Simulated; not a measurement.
# MgO (Periclase, Fm-3m): modes against biaxial strain in the (001) plane, part 2 of 3

Wanted: the shifts of the zone-centre modes of MgO (Periclase, Fm-3m) with strain.

DFT LDA, scalar-relativistic, plane waves, PAW; PAW set soft_1.

So far. Step 3 (Tight relaxation): The forces vanish by symmetry and the pressure is -0.010 GPa, within the tolerances set. The cell now holds 9.00 Å³/atom.

The database entry behind the starting cell differs from later determinations by our own check (about 0.1 % long), so it need not match the best structure at ambient conditions.

## 4. Modes at rest

The modes at rest are the reference of the series, and the response to a field gives the dielectric tensor and the Born charges.

The input, input.yaml:

```yaml
crystal:
  lattice:
    - [0.0, 2.0803230023, 2.0803230023]
    - [2.0803230023, 0.0, 2.0803230023]
    - [2.0803230023, 2.0803230023, 0.0]
  atoms:
    - { symbol: O, position: [0.5, 0.5, 0.5] }
    - { symbol: Mg, position: [0.0, 0.0, 0.0] }
kpoints:
  mp_grid: { grid: [12, 12, 12] }
hamiltonian:
  xc: lda
  pseudopotentials: { kind: paw, paw: { folder: soft_1 }, xc_functional: pbe }
scf:
  occupations: { method: fixed }
output:
  eigenvalues: true
phonons:
  method: dfpt
  dielectric: true
  rigid_motions: translations
```

Command:

```sh
> dft run input.yaml --threads 4 --pin off --max-ram 10240MiB --backend cpu --events-out ev --progress --plain --runs-dir out
```

Numbers of over 12 decimals in the logs are rounded to 6 here.

What it wrote:

```text
[...]
Crystal: 2 atoms, lattice volume = 18.006 Å³
Basis set: ecut = 420 eV, 339 PW (Γ), exchange–correlation on 40×40×40 points (8 copies of the dense FFT grid, shifted against one another)
Bands: 12, of which v1, the nominal top of the filled ones, is band 8 counted from 1 (7 counted from 0)
Symmetry: 48 space group operations
k-points: 163 of 1728 (irreducible under 8 space group operations, time reversal used)
[...]
SCF iter   1: F=—  HF=-2460.106143 eV  |F-HF|=—  |Δ(HF+E_count)|=         —  Δρ=6.81e-2  dr2=4.35e-1  ethr=3.10e-3  ⟨swp⟩=4.5  Hψ=10487  notcnv=0  defer=200
[...]
SCF iter   8: F=-2460.062320 eV  HF=-2460.062320 eV  |F-HF|=2.27e-11  |Δ(HF+E_count)|=  3.53e-10  Δρ=4.63e-7  dr2=2.13e-11  ethr=1.00e-12  ⟨swp⟩=7.1  Hψ=10568  notcnv=0
SCF 1 converged in 8 iterations: F = -2460.062320 eV  dr2 = 2.13e-11
[...]
NSCF: frozen V_eff on 1 k-points
DFPT response loops at Γ: preconditioner auto → none (the input reference at scf.mixing.eps_inf says where Resta's filter doesn't serve); β = 0.50; Broyden in place of MSR1
SCF converged after 8 iterations
Free energy (F): -2460.062320 eV
[...]
Internal energy: -2460.062320 eV  (E = F + TS)
E sigma→0 (E₀):  -2460.062320 eV
Fermi energy:    8.145259 eV
[...]
--- Band table (eV; the first three rows and the last of 163) ---
  k-point 0: bands = [... 4 lower, -9.0479, 8.1453, 8.1453, 8.1453, 13.1742, 23.8869, 23.8869, 23.8869]
  k-point 1: bands = [... 4 lower, -8.9631, 7.6668, 8.0943, 8.0943, 13.6220, 22.9365, 24.0645, 24.0645]
  k-point 2: bands = [... 4 lower, -8.7228, 6.5945, 7.9581, 7.9581, 14.5718, 21.5822, 24.4898, 24.4898]
  k-point 162: bands = [... 4 lower, -7.2430, 5.0450, 5.0450, 6.2762, 19.8489, 19.8489, 20.4674, 23.8945]
--- Phonons (Γ-DFPT): 2 representative perturbations + reference, on 163 of 1728 k-points (Σ response iterations 6) ---
  k mesh reduced under 8 symmetry operations, with k and −k counted as one. Each operation leaves every solved perturbation unchanged. A smaller set is not considered because the run solves the response to a homogeneous field
  ASR residual: 2.349e-4 → 0.000e0 eV/Å²; symmetrization residual: 5.976e-7 eV/Å²
  ASR residual per site (eV/Å²): 2.35e-4 2.10e-4
  Γ frequencies (cm⁻¹): 0.00 0.00 0.00 407.06 407.06 407.06
  ε∞ (high-frequency dielectric tensor):
        3.183035     0.000000     0.000000
        0.000000     3.183035    -0.000000
        0.000000     0.000000     3.183035
  ε⁰ (static dielectric tensor: ions relaxed, cell fixed):
        9.804076    -0.000000     0.000000
       -0.000000     9.804076    -0.000000
        0.000000    -0.000000     9.804076
  ε⁰ − ε∞ (ionic part):
        6.621041    -0.000000     0.000000
       -0.000000     6.621041    -0.000000
        0.000000    -0.000000     6.621041
  softest optical mode at Γ: 407.06 cm⁻¹; the repairs (sum rule, projections) moved no ω² at Γ by more than (2.01 cm⁻¹)²
  Born effective charges Z* (e; rows j = field, columns β = displacement):
    site 0:
        -1.96809    0.00000   -0.00000
         0.00000   -1.96809   -0.00000
         0.00000    0.00000   -1.96809
    site 1:
         1.96809   -0.00000    0.00000
         0.00000    1.96809    0.00000
         0.00000   -0.00000    1.96809
  Z* charge neutrality: 1.164e-5 e pre-enforcement
  k-mesh period / interband length: 35.3 Å / 1.40 Å = 25.24 at k = (0.0000, 0.0000, 0.0000), direct gap 5.029 eV — 14 or more, which is no proof of convergence
  optical modes at Γ without the LO–TO term, one row a degenerate level:
      ω (cm⁻¹)  modes    IR ((D/Å)²/amu)
        407.06      3            27.7864
  optical modes at Γ + LO–TO along q̂ = [1.0000, 0.0000, 0.0000]:
      ω (cm⁻¹)  modes    IR ((D/Å)²/amu)
        407.06      2            18.5243
        714.40      1             9.2621
  optical modes at Γ + LO–TO along q̂ = [0.0000, 1.0000, 0.0000]:
      ω (cm⁻¹)  modes    IR ((D/Å)²/amu)
        407.06      2            18.5243
        714.40      1             9.2621
  optical modes at Γ + LO–TO along q̂ = [0.0000, 0.0000, 1.0000]:
      ω (cm⁻¹)  modes    IR ((D/Å)²/amu)
        407.06      2            18.5243
        714.40      1             9.2621
```

Run time: 3.4 s. Hardware: 4 threads of Arm Neoverse V2, shared host; peak memory 0.32 GiB; 12 s of CPU time.

In the SCF lines HF is the Harris–Foulkes energy and dr2 the Hartree energy of the density residual, in eV; the loop may stop once dr2 is under the threshold and the program's other checks hold. Hψ counts applications of the Hamiltonian.

This step gave:

```
sum-rule residual before enforcement                    : 2.35e-4 eV/Å²
miss of the charge sum rule                             : 1.16e-5 e
point group                                             : m-3m
highest optical mode at the zone centre (no LO-TO term) : 407.1 cm⁻¹
lowest optical zone-centre mode                         : 407.1 cm⁻¹
mean high-frequency dielectric constant                 : 3.183
largest Born charge (third of the trace)                : -1.968 e
mean static dielectric constant                         : 9.804
top of the zone-centre spectrum with the field          : 714.4 cm⁻¹
```

Without the LO-TO term. Patterns of degenerate modes are one choice out of their space. Modes at Γ, with each element's share of the kinetic energy:

| mode | frequency (cm⁻¹) | symmetry | O % | Mg % |
| --- | --- | --- | --- | --- |
| 1 | 0.0 | acoustic | 40 | 60 |
| 2 | 0.0 | acoustic | 40 | 60 |
| 3 | 0.0 | acoustic | 40 | 60 |
| 4 | 407.1 | T1u | 60 | 40 |
| 5 | 407.1 | T1u | 60 | 40 |
| 6 | 407.1 | T1u | 60 | 40 |

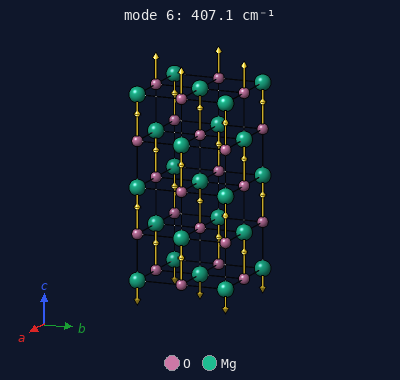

Displacement patterns of mode 6 at Γ; arrows are exaggerated. 1×1×2 conventional cells are drawn. Some periodic images of atoms are drawn too.

Optical modes at the zone centre, without and with the macroscopic field of the longitudinal modes; each column is sorted by frequency, so a row need not hold one and the same mode. Modes with and without the field, by row:

| rank among optical modes | no field (cm⁻¹) | q along (1, 0, 0) (cm⁻¹) |
| --- | --- | --- |
| 1 | 407.1 | 407.1 |
| 2 | 407.1 | 407.1 |
| 3 | 407.1 | 714.4 |

Born charge (rows field, columns displacement) (e), principal values of the symmetric part by kind of site:

| atom | atoms with these values | low | middle | high | mean |
| --- | --- | --- | --- | --- | --- |
| O1 | 1 | -1.97 | -1.97 | -1.97 | -1.97 |
| Mg2 | 1 | 1.97 | 1.97 | 1.97 | 1.97 |

In full for Mg2:

```
1.97 0.00 0.00
0.00 1.97 0.00
0.00 0.00 1.97
```

High-frequency dielectric tensor:

```
3.18 0.00 0.00
0.00 3.18 0.00
0.00 0.00 3.18
```

Static dielectric tensor (ions relaxed, fixed cell):

```
9.80 0.00 0.00
0.00 9.80 0.00
0.00 0.00 9.80
```

Transverse modes. Lines of the infrared spectrum (strongest = 100):

| position (cm⁻¹) | label | relative intensity |
| --- | --- | --- |
| 407 | T1u | 100 |

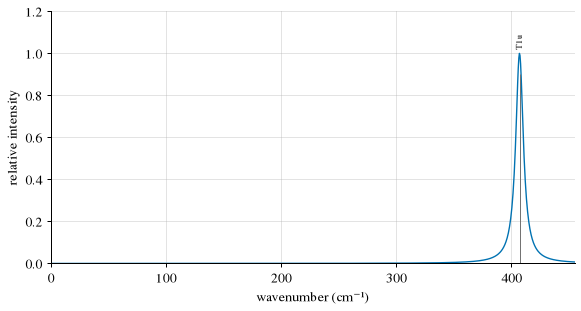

The infrared spectrum, broadened with Lorentzians of width 8 cm⁻¹; bars mark the lines.

Before it was imposed, the acoustic sum rule was missed by 2.3e-4 eV/Å² and the charge sum rule by 1.2e-5 e. Small misses are needed for a sound result but don't prove that mesh and cutoff are converged. The lowest optical mode is real, 407 cm⁻¹.

## 5. A member of the series: biaxial strain of +4 % in the (001) plane

The cell takes a biaxial strain of +4 % in the (001) plane. The strained lengths are held, while the rest of the cell and the atoms relax.

input.yaml, the sections that differ from step 4:

```yaml
crystal:
  lattice:
    - [0.0, 2.1635359223, 2.0460655365]
    - [2.1635359223, 0.0, 2.0460655365]
    - [2.1635359223, 2.1635359223, 0.0]
  atoms:
    - { symbol: O, position: [0.5, 0.5, 0.5] }
    - { symbol: Mg, position: [0.0, 0.0, 0.0] }
  conventional_axes: [[-1, 1, 1], [1, -1, 1], [1, 1, -1]]
output:
  forces: true
  stress: true
  eigenvalues: true
relax:
  adjacent_minimum: "off"
  f_tol: 0.001
  max_steps: 60
  cell: { stress_tol: 0.01, fix: [a, b, gamma] }
# kpoints, hamiltonian, scf: as in step 4
# phonons: removed
```

What it wrote:

```text
[...]
Crystal: 2 atoms, lattice volume = 19.155 Å³
Basis set: ecut = 420 eV, 371 PW (Γ)
Bands: 12, of which v1, the nominal top of the filled ones, is band 8 counted from 1 (7 counted from 0)
Symmetry: 16 space group operations
[...]
k-points: 163 of 1728
[...]
k-point 162: bands = [... 4 lower, -7.8101, 3.5561, 5.9274, 5.9274, 15.9432, 16.9356, 20.6531, 25.3074]
--- Relaxed structure (5 steps of the walk, 5 accepted, 2 SCFs on fresh bases) ---
[...]
cell:  # Å, volume = 19.0583 Å³
    - [0.0, 2.1635359223, 2.035762]
    - [2.1635359223, 0.0, 2.035762]
    - [2.1635359223, 2.1635359223, 0.0]
  atoms:
    - { symbol: O, position: [0.5, 0.5, 0.5] }
    - { symbol: Mg, position: [0, 0, 0] }
[key lines of the parts left out:]
SCF converged after 5 iterations
Free energy (F): -2460.006435 eV
Fermi energy:    7.478997 eV
P = ⅓ Tr σ = -7.5298 GPa (-75.298 kbar)
```

Elapsed: 3.5 s, on 4 threads; peak memory 0.26 GiB.

The steps of the relaxation:

| step | energy less that of the first step (eV) | largest force component (eV/Å) | pressure (GPa) | volume (Å³) |
| --- | --- | --- | --- | --- |
| 1 | 0.0000 | 0.0000 | -8.41 | 19.15 |
| 2 | -0.0003 | 0.0000 | -8.16 | 19.13 |
| 3 | -0.0008 | 0.0000 | -7.50 | 19.06 |
| 4 | -0.0008 | 0.0000 | -7.52 | 19.06 |
| 5* | -0.0006 | 0.0000 | -7.55 | 19.06 |
| 6 | -0.0006 | 0.0000 | -7.53 | 19.06 |
| 7* | -0.0006 | 0.0000 | -7.53 | 19.06 |

Relaxation steps marked * repeat the geometry before them on a plane-wave basis chosen anew for their cell, so energy and pressure can jump there.

The run keeps the 16 symmetry operations that it works with, so distortions that break them were not tested.

| conventional cell, symmetrised | before | after | change |
| --- | --- | --- | --- |
| a (Å) | 3.060 | 3.060 | -0.0 % |
| b (Å) | 3.060 | 3.060 | -0.0 % |
| c (Å) | 4.092 | 4.072 | -0.5 % |
| volume (Å³/atom) | 9.58 | 9.53 | -0.5 % |

Final coordinates:

```xyz
2
Lattice="0.0000 2.1635 2.0358 2.1635 0.0000 2.0358 2.1635 2.1635 0.0000" Properties=species:S:1:pos:R:3 pbc="T T T"
O     2.1635    2.1635    2.0358
Mg    0.0000    0.0000    0.0000
```

Numbers from this step:

```yaml
pressure: -7.530 GPa
gap_on_the_k_mesh: 4.401 eV
volume_per_atom: 9.529 Å³
```

The forces vanish by symmetry.

The cell shrank by 0.5 % in volume.

## 6. Modes of this member: biaxial strain of +4 % in the (001) plane

The zone-centre modes follow for biaxial strain of +4 % in the (001) plane, with the response to a field.

input.yaml, the sections that differ from step 5:

```yaml
crystal:
  lattice:
    - [0.0, 2.1635359223, 2.035762346]
    - [2.1635359223, 0.0, 2.035762346]
    - [2.1635359223, 2.1635359223, 0.0]
  atoms:
    - { symbol: O, position: [0.5, 0.5, 0.5] }
    - { symbol: Mg, position: [0.0, 0.0, 0.0] }
output:
  eigenvalues: true
phonons:
  method: dfpt
  dielectric: true
  rigid_motions: translations
# kpoints, hamiltonian, scf: as in step 5
# relax: removed
```

What it wrote:

```text
[...]
Crystal: 2 atoms, lattice volume = 19.058 Å³
Basis set: ecut = 420 eV, 371 PW (Γ), exchange–correlation on 48×48×48 points (8 copies of the dense FFT grid, shifted against one another)
Bands: 12, of which v1, the nominal top of the filled ones, is band 8 counted from 1 (7 counted from 0)
Symmetry: 16 space group operations
k-points: 476 of 1728 (irreducible under 2 space group operations, time reversal used)
[...]
SCF iter   1: F=—  HF=-2460.063929 eV  |F-HF|=—  |Δ(HF+E_count)|=         —  Δρ=6.85e-2  dr2=4.65e-1  ethr=3.10e-3  ⟨swp⟩=4.5  Hψ=30673  notcnv=0  defer=564
[...]
SCF iter   8: F=-2460.006436 eV  HF=-2460.006436 eV  |F-HF|=9.09e-13  |Δ(HF+E_count)|=  1.01e-10  Δρ=9.62e-8  dr2=1.01e-12  ethr=1.00e-12  ⟨swp⟩=7.0  Hψ=30151  notcnv=0
SCF 1 converged in 8 iterations: F = -2460.006436 eV  dr2 = 1.01e-12
[...]
SCF converged after 8 iterations
Free energy (F): -2460.006436 eV
[...]
Internal energy: -2460.006436 eV  (E = F + TS)
E sigma→0 (E₀):  -2460.006436 eV
Fermi energy:    7.478997 eV
[...]
--- Band table (eV; the first three rows and the last of 476) ---
  k-point 0: bands = [... 4 lower, -9.4686, 7.3255, 7.4790, 7.4790, 11.8802, 22.7005, 22.7005, 23.3296]
  k-point 1: bands = [... 4 lower, -9.3916, 6.9412, 7.3531, 7.4243, 12.3345, 21.9396, 22.8485, 23.3045]
  k-point 2: bands = [... 4 lower, -9.1740, 5.9176, 7.2408, 7.2776, 13.2892, 20.5954, 23.1411, 23.7131]
  k-point 475: bands = [... 4 lower, -7.8101, 3.5561, 5.9274, 5.9274, 15.9432, 16.9356, 20.6531, 25.3074]
[...]
ASR residual: 8.255e-5 → 0.000e0 eV/Å²; symmetrization residual: 9.793e-7 eV/Å²
  ASR residual per site (eV/Å²): 3.54e-5 8.26e-5
  Γ frequencies (cm⁻¹): 0.00 0.00 0.00 280.98 280.98 491.10
  ε∞ (high-frequency dielectric tensor):
        3.296582     0.000000     0.000000
        0.000000     3.296582     0.000000
        0.000000     0.000000     3.154272
  ε⁰ (static dielectric tensor: ions relaxed, cell fixed):
       16.987410     0.000000     0.000000
        0.000000    16.987410     0.000000
        0.000000     0.000000     7.381868
  ε⁰ − ε∞ (ionic part):
       13.690829     0.000000     0.000000
        0.000000    13.690829     0.000000
        0.000000     0.000000     4.227596
[...]
Born effective charges Z* (e; rows j = field, columns β = displacement):
    site 0:
        -2.00976    0.00000    0.00000
         0.00000   -2.00976    0.00000
         0.00000    0.00000   -1.95196
    site 1:
         2.00976    0.00000    0.00000
         0.00000    2.00976    0.00000
         0.00000    0.00000    1.95196
  Z* charge neutrality: 7.779e-6 e pre-enforcement
[...]
optical modes at Γ without the LO–TO term, one row a degenerate level:
      ω (cm⁻¹)  modes    IR ((D/Å)²/amu)
        280.98      2            19.3170
        491.10      1             9.1109
  optical modes at Γ + LO–TO along q̂ = [1.0000, 0.0000, 0.0000]:
      ω (cm⁻¹)  modes    IR ((D/Å)²/amu)
        280.98      1             9.6585
        491.10      1             9.1109
        637.84      1             9.6585
  optical modes at Γ + LO–TO along q̂ = [0.0000, 1.0000, 0.0000]:
      ω (cm⁻¹)  modes    IR ((D/Å)²/amu)
        280.98      1             9.6585
        491.10      1             9.1109
        637.84      1             9.6585
  optical modes at Γ + LO–TO along q̂ = [0.0000, 0.0000, 1.0000]:
      ω (cm⁻¹)  modes    IR ((D/Å)²/amu)
        280.98      2            19.3170
        751.29      1             9.1109
```

Wall time 14 s (4 threads); peak memory 0.54 GiB.

Numbers from this step:

```
sum-rule residual before enforcement                    : 8.26e-5 eV/Å²
miss of the charge sum rule                             : 7.78e-6 e
point group                                             : 4/mmm
highest optical mode at the zone centre (no LO-TO term) : 491.1 cm⁻¹
lowest optical zone-centre mode                         : 281.0 cm⁻¹
mean high-frequency dielectric constant                 : 3.249
largest Born charge (third of the trace)                : -1.991 e
mean static dielectric constant                         : 13.79
top of the zone-centre spectrum with the field          : 751.3 cm⁻¹
```

Without the LO-TO term. Patterns of degenerate modes are one choice out of their space. Modes at Γ, with each element's share of the kinetic energy:

| mode | frequency (cm⁻¹) | symmetry | O % | Mg % |
| --- | --- | --- | --- | --- |
| 1 | 0.0 | acoustic | 40 | 60 |
| 2 | 0.0 | acoustic | 40 | 60 |
| 3 | 0.0 | acoustic | 40 | 60 |
| 4 | 281.0 | Eu | 60 | 40 |
| 5 | 281.0 | Eu | 60 | 40 |
| 6 | 491.1 | A2u | 60 | 40 |

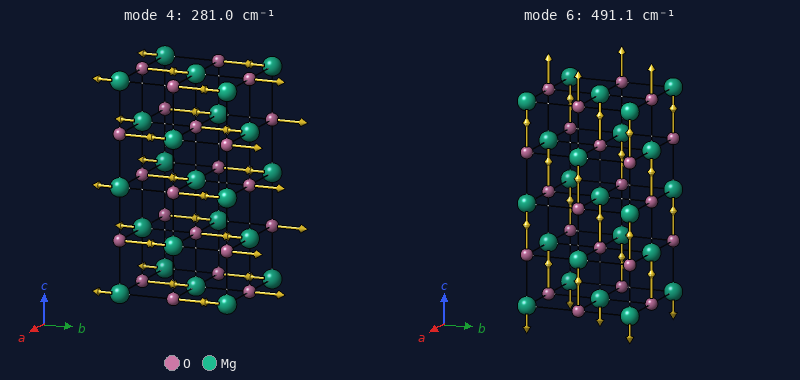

Displacement patterns of modes 4 and 6 at Γ; arrows are exaggerated. 1×1×2 conventional cells are drawn. Some periodic images of atoms are drawn too.

Transverse modes. Lines of the infrared spectrum (strongest = 100):

| position (cm⁻¹) | label | relative intensity |
| --- | --- | --- |
| 281 | Eu | 100 |
| 491 | A2u | 47 |

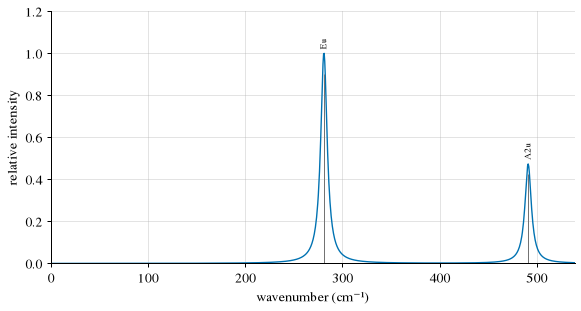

The infrared spectrum, broadened with Lorentzians of width 8 cm⁻¹; bars mark the lines.

Without the LO-TO term the lowest optical mode is real, 281 cm⁻¹, and the highest lies at 491.1 cm⁻¹.

For the highest optical mode at the zone centre (no LO-TO term), step 4 gave 407 cm⁻¹; this run, with strain 4 %, gives 491 cm⁻¹ (+21 %).

## 7. A member of the series: biaxial strain of -4 % in the (001) plane

The cell takes a biaxial strain of -4 % in the (001) plane. The strained lengths are held, while the rest of the cell and the atoms relax.

input.yaml, the sections that differ from step 6:

```yaml
crystal:
  lattice:
    - [0.0, 1.9971100823, 2.1201520708]
    - [1.9971100823, 0.0, 2.1201520708]
    - [1.9971100823, 1.9971100823, 0.0]
  atoms:
    - { symbol: O, position: [0.5, 0.5, 0.5] }
    - { symbol: Mg, position: [0.0, 0.0, 0.0] }
  conventional_axes: [[-1, 1, 1], [1, -1, 1], [1, 1, -1]]
output:
  forces: true
  stress: true
  eigenvalues: true
relax:
  adjacent_minimum: "off"
  f_tol: 0.001
  max_steps: 60
  cell: { stress_tol: 0.01, fix: [a, b, gamma] }
# kpoints, hamiltonian, scf: as in step 6
# phonons: removed
```

What it wrote:

```text
[...]
Crystal: 2 atoms, lattice volume = 16.912 Å³
Basis set: ecut = 420 eV, 331 PW (Γ)
Bands: 12, of which v1, the nominal top of the filled ones, is band 8 counted from 1 (7 counted from 0)
Symmetry: 16 space group operations
[...]
k-points: 163 of 1728
[...]
k-point 162: bands = [... 4 lower, -6.8907, 4.1950, 7.5988, 7.5988, 18.3842, 19.8046, 22.1662, 29.4851]
--- Relaxed structure (5 steps of the walk, 5 accepted, 2 SCFs on fresh bases) ---
[...]
cell:  # Å, volume = 17.0300 Å³
    - [0.0, 1.9971100823, 2.134911]
    - [1.9971100823, 0.0, 2.134911]
    - [1.9971100823, 1.9971100823, 0.0]
  atoms:
    - { symbol: O, position: [0.5, 0.5, 0.5] }
    - { symbol: Mg, position: [0, 0, 0] }
[key lines of the parts left out:]
SCF converged after 5 iterations
Free energy (F): -2459.985558 eV
Fermi energy:    8.937336 eV
P = ⅓ Tr σ = 12.5332 GPa (125.332 kbar)
```

Elapsed: 3.2 s, on 4 threads; peak memory 0.27 GiB; 11 s of CPU time.

Step by step:

| step | energy less that of the first step (eV) | largest force component (eV/Å) | pressure (GPa) | volume (Å³) |
| --- | --- | --- | --- | --- |
| 1 | 0.0000 | 0.0000 | 13.73 | 16.91 |
| 2 | -0.0002 | 0.0000 | 13.42 | 16.94 |
| 3 | -0.0003 | 0.0000 | 12.57 | 17.02 |
| 4 | -0.0003 | 0.0000 | 12.54 | 17.02 |
| 5* | -0.0007 | 0.0000 | 12.58 | 17.02 |
| 6 | -0.0007 | 0.0000 | 12.53 | 17.03 |
| 7* | -0.0007 | 0.0000 | 12.53 | 17.03 |

Relaxation steps marked * repeat the geometry before them on a plane-wave basis chosen anew for their cell, so energy and pressure can jump there.

The run keeps the 16 symmetry operations that it works with, so distortions that break them were not tested.

| conventional cell, symmetrised | before | after | change |
| --- | --- | --- | --- |
| a (Å) | 2.824 | 2.824 | +0.0 % |
| b (Å) | 2.824 | 2.824 | +0.0 % |
| c (Å) | 4.240 | 4.270 | +0.7 % |
| volume (Å³/atom) | 8.46 | 8.51 | +0.7 % |

The relaxed structure:

```
O Mg
1.0
     0.00000    1.99711    2.13491
     1.99711    0.00000    2.13491
     1.99711    1.99711    0.00000
O Mg
1 1
Direct
  0.50000 0.50000 0.50000
  0.00000 0.00000 0.00000
```

Numbers from this step:

```yaml
pressure: 12.53 GPa
gap_on_the_k_mesh: 5.504 eV
volume_per_atom: 8.515 Å³
```

The forces vanish by symmetry.

The cell grew by 0.7 % in volume.

(Part 2 of 3 ends here.)

[Logs are printed without paths, hosts, clocks, repeated set-up lines and the standing remarks that a program may print on its own settings, such as how far it seeks lower states.]

[Hosts, paths, dates, database ids (printed as entryN), source tags and the programs' standing remarks are cut or masked in the printed files.]
